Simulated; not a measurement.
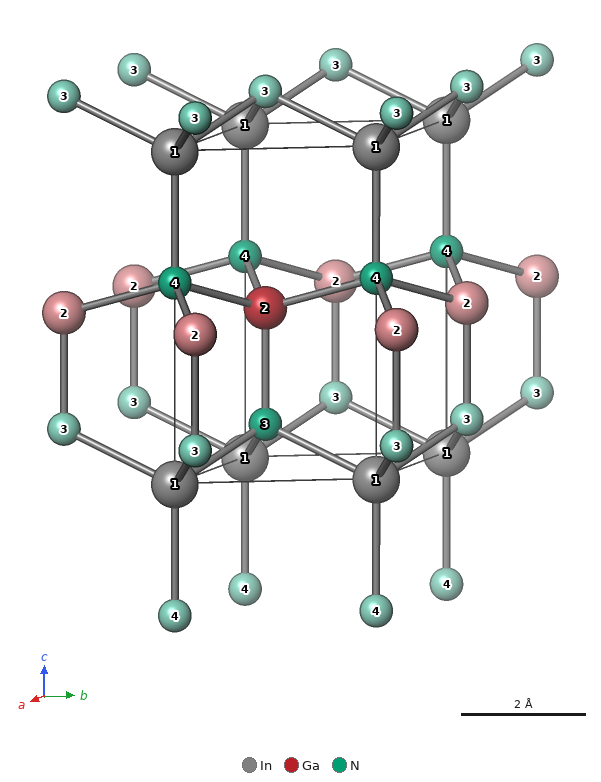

Figure 1. The input geometry (ball-and-stick view of the cell of the calculation, seen slightly off an axis; neighbours outside the cell are drawn fainter; atoms are numbered from 1 in the order of the input). Near neighbours in the crystal (not all of them lie inside the picture): In has 4 N at 2.08 to 2.15 Å; Ga has 4 N at 1.91 to 2.00 Å; N has 1 Ga at 1.91 Å and 3 In at 2.08 Å; N has 3 Ga at 2.00 Å and 1 In at 2.15 Å.

**Single-point calculation, with input and output: InGaN$_{2}$**

InGaN$_{2}$ (P3m1, 4 atoms in the cell), computed with DFT LDA, scalar-relativistic, plane waves, PAW, no spin polarisation.

The structure derives from a Materials Project entry. Figures and captions count atoms from 1; the log counts them from 0 in places.

**The input**
```yaml
crystal:
  lattice:
    - [3.3198468528, 0.0, 0.0]
    - [-1.6599234264, 2.8750717112, 0.0]
    - [0.0, 0.0, 5.4541365139]
  atoms:
    - { symbol: In, position: [0.0, 0.0, 0.9966211962] }
    - { symbol: Ga, position: [0.6666666667, 0.3333333333, 0.4958914691] }
    - { symbol: "N", position: [0.6666666667, 0.3333333333, 0.1465714689] }
    - { symbol: "N", position: [0.0, 0.0, 0.6025148657] }
basis:
  ecutwfc: 520.0
kpoints:
  mp_grid: { grid: [12, 12, 6] }
hamiltonian:
  xc: lda
  pseudopotentials: { kind: paw }
scf:
  occupations: { method: gaussian, width: 0.05 }
output:
  forces: true
  stress: true
  eigenvalues: true
```

Hardware: 1 thread of Arm Neoverse N1, 98 GiB of memory available, shared host.

Launch command:
```bash
dft run input.yaml --threads 1 --pin off --max-ram 2048MiB --backend cpu --events-out ev --progress --plain --runs-dir out
```

**Log**
```
Engine: dft, aarch64-unknown-linux-gnu
Pseudopotentials: kind: paw
Pseudopotential: In, paw, valence charge 13, recommended cutoff 420 eV (normal), In.paw
Pseudopotential: Ga, paw, valence charge 13, recommended cutoff 420 eV (normal), Ga.paw
Pseudopotential: N, paw, valence charge 5, recommended cutoff 420 eV (normal), N.paw
Functional definition: SPW92
  exchange = slater_x
  correlation = pw_c
Crystal: 4 atoms, lattice volume = 52.059 Å³
Basis set: ecut = 520 eV, 1389 PW (Γ)
Bands: 22, of which v1, the nominal top of the filled ones, is band 18 counted from 1 (17 counted from 0)
Symmetry: 6 space group operations
Space group: P3m1 (ITA 156), of the structure as read, at distance tolerance 3.7e-5 Å
k-points: 100 of 864 (time reversal used)
Non-local potential: In, projectors of the file, l = 0: 2, l = 1: 2, l = 2: 2, l = 3: 2
Non-local potential: Ga, projectors of the file, l = 0: 2, l = 1: 2, l = 2: 3, l = 3: 1
Non-local potential: N, projectors of the file, l = 0: 2, l = 1: 2, l = 2: 1
PAW form: soft (Blöchl's): semilocal exchange-correlation on the pseudo side does not see the compensation charge
PAW frozen core: In, regenerated for the run's functional, and the local potential with it (the file was generated under x = pbe(κ = 0.804, μ = 0.2195149727645171), c = pbe(β = 0.06672455060314922))
PAW frozen core: Ga, regenerated for the run's functional, and the local potential with it (the file was generated under x = pbe(κ = 0.804, μ = 0.2195149727645171), c = pbe(β = 0.06672455060314922))
PAW frozen core: N, regenerated for the run's functional, and the local potential with it (the file was generated under x = pbe(κ = 0.804, μ = 0.2195149727645171), c = pbe(β = 0.06672455060314922))
PAW one-centre angular grid: In, 590 points (default); XC on 64 Gauss nodes
PAW one-centre angular grid: Ga, 590 points (default); XC on 64 Gauss nodes
PAW one-centre angular grid: N, 110 points (default); XC on 64 Gauss nodes
Initial density: superposition of atomic densities (neutral atoms: chi_scale 0, normalization atom), corrected by the library's trained network
Initial wavefunctions: pseudopotential atomic-orbital guess
Functional: x = slater, c = lda
SCF iter   1: F=—  HF=-9912.882203 eV  |F-HF|=—  |Δ(HF+E_count)|=         —  Δρ=1.51e-2  dr2=1.19e-1  ethr=1.77e-3  ⟨swp⟩=5.9  Hψ=9809  notcnv=0
preconditioner: auto → Resta (q_TF=auto, 2.566 Å⁻¹)  ε∞=4.9  [insulator: Δε(μ)=0.341 eV  Ē_g=15.605 eV  σ=0.050 eV  W_gap=1.00  n_scr=22 (ndim 8)  ℏωp=30.9 eV  f_vac=0.008  D(μ)=0.00/eV (n_scr^D=0)  ε∞_Penn≈4.9]
SCF iter   2: F=—  HF=-9912.849720 eV  |F-HF|=—  |Δ(HF+E_count)|=   3.25e-2  Δρ=4.31e-3  dr2=5.22e-3  ethr=3.31e-4  ⟨swp⟩=2.4  Hψ=4280  notcnv=0
SCF iter   3: F=—  HF=-9912.847997 eV  |F-HF|=—  |Δ(HF+E_count)|=   1.72e-3  Δρ=1.74e-3  dr2=9.97e-4  ethr=1.45e-5  ⟨swp⟩=2.5  Hψ=3413  notcnv=0
SCF iter   4: F=—  HF=-9912.847667 eV  |F-HF|=—  |Δ(HF+E_count)|=   3.31e-4  Δρ=4.27e-4  dr2=8.65e-5  ethr=2.77e-6  ⟨swp⟩=2.3  Hψ=3951  notcnv=0
SCF iter   5: F=—  HF=-9912.847652 eV  |F-HF|=—  |Δ(HF+E_count)|=   1.46e-5  Δρ=1.83e-4  dr2=1.66e-5  ethr=2.40e-7  ⟨swp⟩=2.5  Hψ=3427  notcnv=0
SCF iter   6: F=—  HF=-9912.847649 eV  |F-HF|=—  |Δ(HF+E_count)|=   2.84e-6  Δρ=5.30e-5  dr2=1.48e-6  ethr=4.62e-8  ⟨swp⟩=2.5  Hψ=3872  notcnv=0
SCF iter   7: F=—  HF=-9912.847649 eV  |F-HF|=—  |Δ(HF+E_count)|=   1.83e-7  Δρ=1.82e-5  dr2=1.47e-7  ethr=4.10e-9  ⟨swp⟩=2.5  Hψ=3907  notcnv=0
SCF iter   8: F=-9912.847649 eV  HF=-9912.847649 eV  |F-HF|=5.39e-9  |Δ(HF+E_count)|=   1.09e-7  Δρ=5.89e-6  dr2=1.95e-8  ethr=2.78e-10  ⟨swp⟩=5.7  Hψ=9608  notcnv=0
SCF 1 converged in 8 iterations: F = -9912.847649 eV  dr2 = 1.95e-8
  greatest PAW one-centre occupation: 0.995 electrons in one spin orbital (limit 2), on the Ga atom at site 1 (counted from 0), in its partial waves of l = 2
SCF converged after 8 iterations
Free energy (F): -9912.847649 eV
Harris-Foulkes:  -9912.847649 eV  (|F-HF|=5.39e-9)
Internal energy: -9912.847649 eV  (E = F + TS)
E sigma→0 (E₀):  -9912.847649 eV
Fermi energy:    10.123271 eV
--- Per-component energies (eV) ---
  E_band       = -5.050103
  E_kinetic    = 622.261217
  E_local      = -3213.539989  (includes V_loc(G=0)·N_el)
  E_nonlocal   = 897.714055
  E_hartree    = 1384.541832
  E_xc         = -399.932022
  E_vxc        = -310.290641  (∫ρ·V_xc dr)
  E_paw        = -6172.284450  (= ΣΔE_a)
  E_vpaw       = -770.282908  (= ΣTr[D̂ρ^β])
  E_aug_tail   = 0.000013  (compensation charges beyond the density's cutoff)
  E_ewald      = -3033.781407
  E_core_change = 2.173104  (= ΣΔE_core)
  E_smearing   = -0.000000  (= −TS)
  E_closure    = 0.000000  (closes the sum)
  Σ components = -9912.847649   (vs F -9912.847649, Δ=0.00e0)
--- Forces (eV/Å), atoms counted from 1 ---
  atom   1  In     0.00000000    -0.00000000    -0.00073984
  atom   2  Ga    -0.00000000     0.00000000     0.00026633
  atom   3  N      0.00000000     0.00000000    -0.00027602
  atom   4  N      0.00000000    -0.00000000     0.00075906
  max |Σ_I F_I| component: 9.53e-6 eV/Å
--- Stress (GPa, compression-positive) ---
       -0.002309      -0.000000       0.000000
        0.000000      -0.002309      -0.000000
        0.000000      -0.000000      -0.003486
  P = ⅓ Tr σ = -0.0027 GPa (-0.027 kbar)
--- Band table (eV; the first three rows and the last of 100) ---
  k-point 0: bands = ["-5.6119", "-5.2386", "-3.9561", "-3.9561", "-3.8682", "-3.7766", "-3.7766", "-3.5359", "-3.5359", "-3.0934", "-3.0934", "-1.7603", "2.9872", "8.6034", "8.6034", "9.5370", "9.8900", "9.8900", "10.3529", "13.2803", "17.3763", "18.9733"]
  k-point 1: bands = ["-5.5660", "-5.2297", "-3.9564", "-3.9564", "-3.8257", "-3.7797", "-3.7797", "-3.5319", "-3.5319", "-3.0945", "-3.0945", "-2.0571", "3.4552", "8.6418", "8.6546", "8.6546", "9.8327", "9.8327", "11.1525", "13.2808", "17.1758", "18.9805"]
  k-point 2: bands = ["-5.4705", "-5.2099", "-3.9568", "-3.9568", "-3.7859", "-3.7859", "-3.6677", "-3.5240", "-3.5240", "-3.0967", "-3.0967", "-2.6613", "4.5624", "7.3546", "8.7755", "8.7755", "9.6993", "9.6993", "12.0855", "13.2520", "16.7041", "18.7862"]
  k-point 99: bands = ["-5.3740", "-4.9967", "-3.8669", "-3.8307", "-3.8235", "-3.7697", "-3.4086", "-3.3203", "-3.2173", "-3.1663", "-1.6995", "-0.8015", "3.6026", "4.3182", "5.6070", "6.1984", "7.9786", "8.5238", "15.3019", "15.3299", "15.6942", "16.9554"]
```

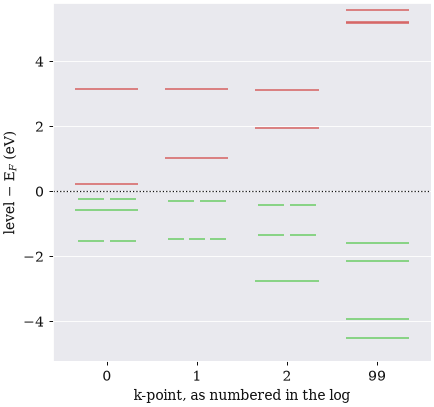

Figure 2. Kohn–Sham levels near the Fermi level (dotted) at the few k-points that the log prints; levels within 0.02 eV of each other stand side by side. Among these points the highest filled and lowest empty levels are 0.46 eV apart, which is the gap on the mesh.

**Results in brief**

- outcome: converged
- space group (tolerance 0.01 Å): P3m1 (156)
- electrons treated: 36
- free energy: −9912.8476 eV
- Fermi energy: 10.123 eV
- gap on the k-point mesh: 0.46 eV
- pressure: 0.00 GPa
- largest force (length of the vector): 0.001 eV/Å
- wall time: 32 s
- peak memory: 0.44 GiB
